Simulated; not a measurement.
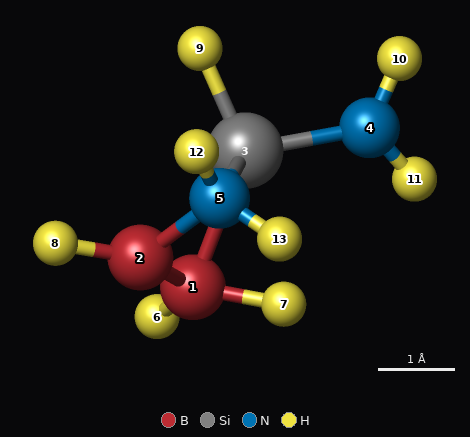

**Figure 1.** The structure as given in the input (ball-and-stick view, seen at a tilt; atoms are numbered from 1 in the order of the input).

**Single-point calculation of B$_{2}$SiN$_{2}$H$_{8}$**

The run: single-point calculation of B$_{2}$SiN$_{2}$H$_{8}$. Method and program: RKS PBEsol-d3bjatm/aug-pcseg-2.

The geometry comes from this level: PBE0-D4/def2-TZVP. Figures and captions count atoms from 1; the log counts them from 0 in places.

**The input**
```yaml
crystal:
  periodic: [false, false, false]
  atoms:
    - {symbol: B, position_ang: [-1.534968, 0.455553, -0.230383]}
    - {symbol: B, position_ang: [-0.415581, 1.007137, -1.263803]}
    - {symbol: Si, position_ang: [0.047697, -0.746038, -0.000258]}
    - {symbol: N, position_ang: [0.472237, -1.198338, 1.586108]}
    - {symbol: N, position_ang: [0.968365, 0.844963, -0.568903]}
    - {symbol: H, position_ang: [-2.679773, 0.167616, -0.407378]}
    - {symbol: H, position_ang: [-1.209019, 0.692617, 0.941005]}
    - {symbol: H, position_ang: [-0.349141, 1.100957, -2.456410]}
    - {symbol: H, position_ang: [0.746068, -1.743292, -0.860868]}
    - {symbol: H, position_ang: [1.134601, -1.927200, 1.788126]}
    - {symbol: H, position_ang: [-0.085669, -0.930468, 2.378449]}
    - {symbol: H, position_ang: [1.809152, 0.802428, -1.129802]}
    - {symbol: H, position_ang: [1.116633, 1.439165, 0.238917]}
basis:
  gaussian: {orbitals: aug-pcseg-2}
hamiltonian: {xc: {name: PBEsol}, dispersion: d3bjatm}
output: {forces: true}
```

Hardware: 4 threads of Intel Xeon @ 2.50GHz, 15 GiB of memory available, shared host.

Launch command:
```bash
dft run in.yaml --threads 4 --pin off --events-out ev --progress --plain --max-ram 10444MiB
```

**What the program printed**
```
Functional definition: PBEsol
  name "PBEsol"
  cite "Perdew et al., Phys. Rev. Lett. 100, 136406 (2008) doi:10.1103/PhysRevLett.100.136406"
  cite "Perdew, Burke & Ernzerhof, Phys. Rev. Lett. 77, 3865 (1996) doi:10.1103/PhysRevLett.77.3865"
  parent pbesol
  exchange = pbesol_x
  correlation = pbesol_c
1586 factors; their error is unknown
mean field evaluation 1: about -12277.1736 eV, gradient 1.0e2 eV
mean field evaluation 2: about -12174.9771 eV, gradient 1.9e2 eV
mean field evaluation 4: about -12298.8753 eV, gradient 1.8e1 eV
mean field evaluation 8: about -12299.8500 eV, gradient 2.4e-1 eV
mean field evaluation 16: about -12299.7944 eV, gradient 9.2e-3 eV
mean field -12299.79441391 eV, -452.0091076112 hartree, gradient 4.1e-5 eV, S^2 0.000000; 0 other end points of the search recorded, 0 dependent functions left out
the calculation of the forces begins
reference -12299.79449132 eV, -452.0091104560 hartree; 23, 23 occupied and 395, 395 virtual orbitals, 1586 factors
Total energy: -12299.91265816 eV, -452.0134530071 hartree
Atom 0 at    -1.534968     0.455553    -0.230383 Å, force     0.091103     0.032555    -0.127455 eV/Å
Atom 1 at    -0.415581     1.007137    -1.263803 Å, force    -0.028706    -0.081326     0.220425 eV/Å
Atom 2 at     0.047697    -0.746038    -0.000258 Å, force    -0.232409     0.211938    -0.099446 eV/Å
Atom 3 at     0.472237    -1.198338     1.586108 Å, force     0.013136     0.140148    -0.223314 eV/Å
Atom 4 at     0.968365     0.844963    -0.568903 Å, force    -0.305787    -0.129035    -0.153331 eV/Å
Atom 5 at    -2.679773     0.167616    -0.407378 Å, force    -0.194857    -0.045942    -0.018090 eV/Å
Atom 6 at    -1.209019     0.692617     0.941005 Å, force     0.056365    -0.018685     0.161185 eV/Å
Atom 7 at    -0.349141     1.100957    -2.456410 Å, force     0.008165     0.014200    -0.225771 eV/Å
Atom 8 at     0.746068    -1.743292    -0.860868 Å, force     0.096877    -0.133096    -0.112757 eV/Å
Atom 9 at     1.134601    -1.927200     1.788126 Å, force     0.314306    -0.351536     0.091808 eV/Å
Atom 10 at    -0.085669    -0.930468     2.378449 Å, force    -0.270470     0.137415     0.367259 eV/Å
Atom 11 at     1.809152     0.802428    -1.129802 Å, force     0.398875    -0.020519    -0.259694 eV/Å
Atom 12 at     1.116633     1.439165     0.238917 Å, force     0.053402     0.243884     0.379183 eV/Å
Dipole moment:     0.945777    -0.057816     0.338249 e Å
```

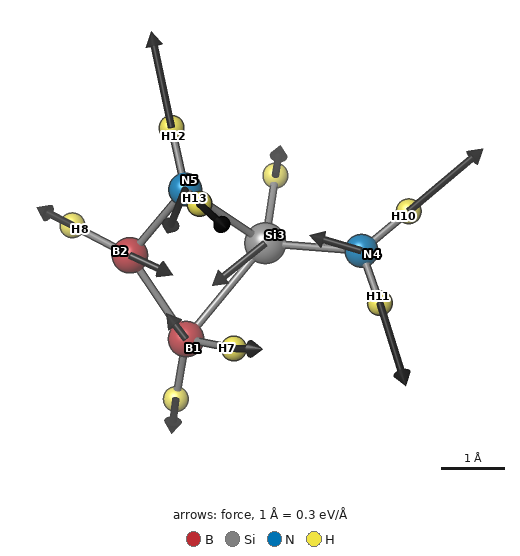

**Figure 2.** Forces on the atoms as black arrows (ball-and-stick view, seen at a tilt; atoms are numbered from 1 in the order of the input). The largest act on H10, H11, H12 (0.48 eV/Å); H13 (0.45 eV/Å); N5 (0.37 eV/Å); Si3 (0.33 eV/Å), among others. The geometry is not a stationary point of this energy.

**Results in brief**

```csv
quantity,value
outcome,converged
total energy,−12299.9127 eV
mean-field energy,−12299.7945 eV
dispersion energy,−0.1182 eV
SCF solution under orbital rotations,stable
largest force (length of the vector),0.480 eV/Å
dipole moment,4.83 D
wall time,7 s (CPU time 25 s)
peak memory,0.82 GiB
```
